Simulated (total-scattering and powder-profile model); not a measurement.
# In₂Co: the same G(r) from short and from long data

In₂Co in the monoclinic space group C2/c, with a = 5.163 Å, b = 9.494 Å, c = 9.217 Å and β = 106.2° (computed by DFT). G(r) was computed from the structure for X-rays, with the data cut at Q = 8, 12 and 30 Å⁻¹.

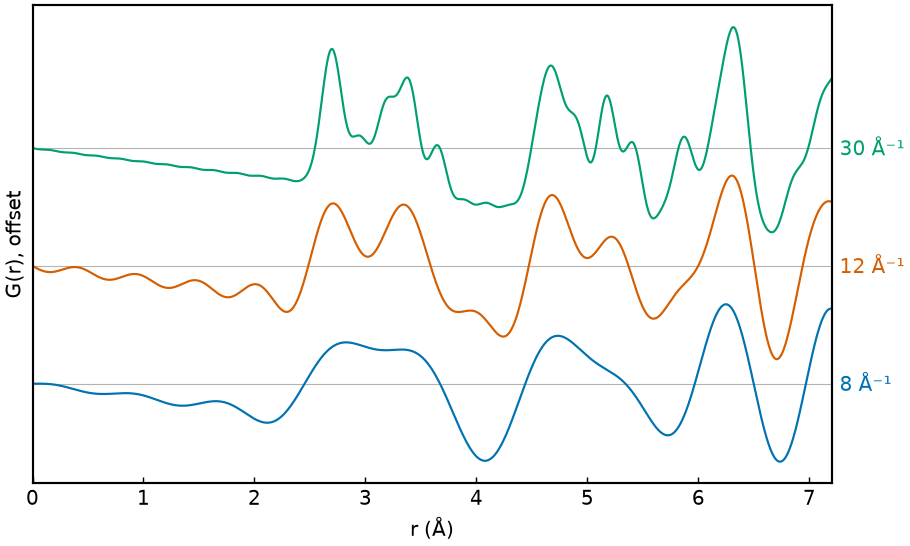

Two distances can be told apart only if they differ by about π/Q_max, which is 0.39 Å at 8 Å⁻¹ and 0.10 Å at 30 Å⁻¹. In–Co at 2.70 Å and In–In at 2.96 Å, two peaks with the longest range of data, run together with the shortest. Thermal motion sets another limit: the pairs at the first distance alone give a peak about 0.20 Å wide, however far the data go. The cut also leaves ripples around every peak, with a period of about 2π/Q_max, 0.79 Å in the lowest curve. They are no distances, though they look like small peaks. Whether In₂Co takes this structure at room conditions isn't tested here.
